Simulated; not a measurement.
Run report: C2H5S (charge +1), single-point calculation

C2H5S, charge +1, computed with RKS PBE0-D4/def2-TZVPP.

The geometry comes from this level: PBE0-D4/def2-TZVP.

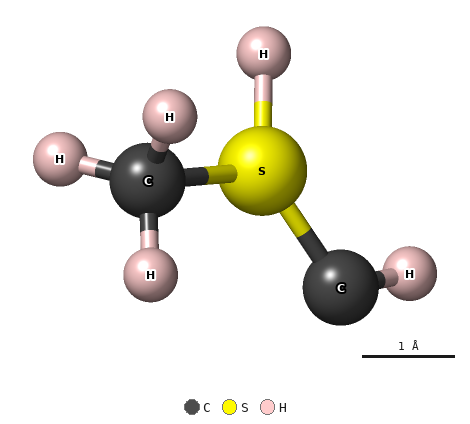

Fig. 1: The input geometry (ball-and-stick view, seen at an oblique angle). Bond lengths as drawn: C–H 1.09 to 1.10 Å, C–S 1.58 to 1.77 Å and H–S 1.38 Å.

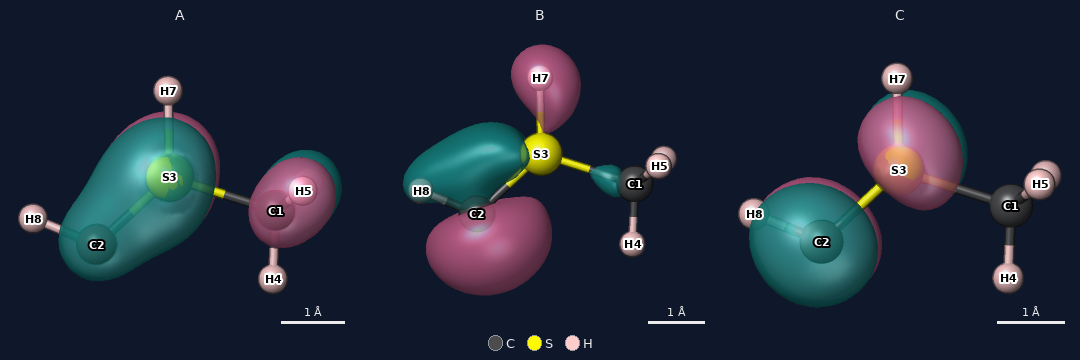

Fig. 2: Three frontier orbitals at ±0.15 Å⁻³ᐟ² (teal and pink are the two phases). A is the HOMO−1 (−15.92 eV). B is the HOMO (−13.68 eV). Its weight (Hirshfeld) is mainly on C2 (65 %) and S3 (20 %). C is the LUMO (−8.62 eV). Its weight (Hirshfeld) is mainly on C2 (55 %) and S3 (30 %); π-antibonding (π*) across C2–S3. The HOMO–LUMO gap is 5.06 eV between the orbital energies.

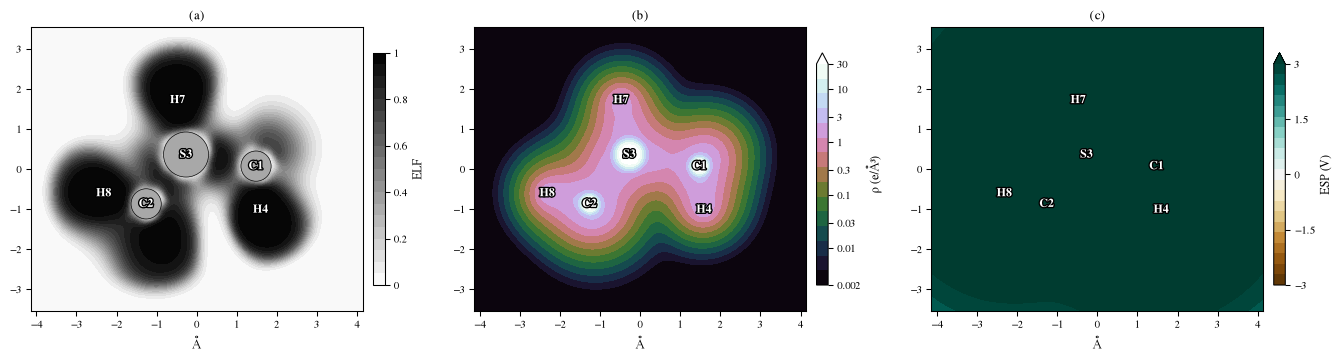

Fig. 3: (a) ELF; (b) total electron density; (c) electrostatic potential on the plane of atoms S3, C2 and H8. Grey discs, where drawn, cover atomic cores. Atoms in the plane: C, S and H. C–S (1.58 Å): ρ at the midpoint is about 1.8 e/Å³; the ELF peaks at about 0.85 between the atoms (a shared electron pair). C–H (1.09 Å): ρ is about 2.1 e/Å³ halfway; the ELF climbs to about 1 towards the hydrogen, as it does in any bond to H (a covalent bond by its length). The potential has no marked negative region in this plane.

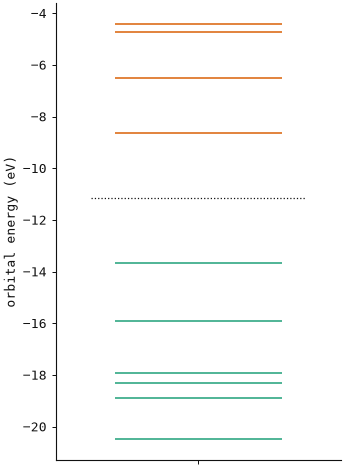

Fig. 4: Orbital energies near the frontier; the dotted line parts filled from empty levels, and levels within 0.02 eV of each other stand side by side. Highest filled −13.68 eV, lowest empty −8.62 eV, 5.06 eV apart.

The input and output of the run follow.

**The input**
```yaml
crystal:
  periodic: [false, false, false]
  atoms:
    - {symbol: C, position_ang: [-0.354459, 1.035602, -0.448120]}
    - {symbol: C, position_ang: [-0.386147, -1.738506, 0.390146]}
    - {symbol: S, position_ang: [0.421340, -0.382537, 0.273463]}
    - {symbol: H, position_ang: [-1.359636, 0.705380, -0.714922]}
    - {symbol: H, position_ang: [0.222229, 1.326650, -1.327268]}
    - {symbol: H, position_ang: [-0.374818, 1.828397, 0.301046]}
    - {symbol: H, position_ang: [1.701739, -0.037669, 0.639268]}
    - {symbol: H, position_ang: [0.167121, -2.566394, 0.847494]}
basis:
  gaussian: {orbitals: def2-TZVPP}
total_charge: 1
hamiltonian: {xc: pbe0, dispersion: d4}
output: {orbitals: {seedname: orbitals}}
```

Launched with:
```bash
dft run in.yaml --threads 2 --pin off --events-out ev --progress --plain --max-ram 4352MiB
```

**Output**
```
Functional definition: PBE0
  name "PBE0"
  cite "Adamo & Barone, J. Chem. Phys. 110, 6158 (1999) doi:10.1063/1.478522"
  cite "Perdew, Burke & Ernzerhof, Phys. Rev. Lett. 77, 3865 (1996) doi:10.1103/PhysRevLett.77.3865"
  parent pbe
  parameter a = 0.25
  parameter kappa = 0.804
  parameter beta = 0.06672455060314922
  exchange = (1 - a)*pbe_x(kappa = kappa, mu = beta*pi^2/3) + a*exact_x
  correlation = pbe_c(beta = beta)
970 factors; their error is unknown
mean field evaluation 1: about -12964.3013 eV, gradient 6.5e1 eV
mean field evaluation 2: about -12951.1054 eV, gradient 8.9e1 eV
mean field evaluation 4: about -12973.7533 eV, gradient 8.4e0 eV
mean field evaluation 8: about -12973.9296 eV, gradient 1.2e-1 eV
mean field evaluation 16: about -12973.9317 eV, gradient 8.7e-5 eV
mean field -12973.93166633 eV, -476.7831946909 hartree, gradient 1.6e-5 eV, S^2 0.000000; 0 other end points of the search recorded, 0 dependent functions left out
reference -12973.93169240 eV, -476.7831956488 hartree; 16, 16 occupied and 158, 158 virtual orbitals, 970 factors
Total energy: -12974.01745016 eV, -476.7863471886 hartree
```

**Key numbers**

```csv
quantity,value
outcome,converged
total energy,−12974.0175 eV
mean-field energy,−12973.9317 eV
dispersion energy,−0.0858 eV
SCF solution under orbital rotations,stable
HOMO,−13.68 eV
LUMO,−8.62 eV
hardware,"2 threads of Arm Neoverse V2, 95 GiB of memory available, shared host"
wall time,2.2 s (CPU time 4.1 s)
peak memory,0.32 GiB
```
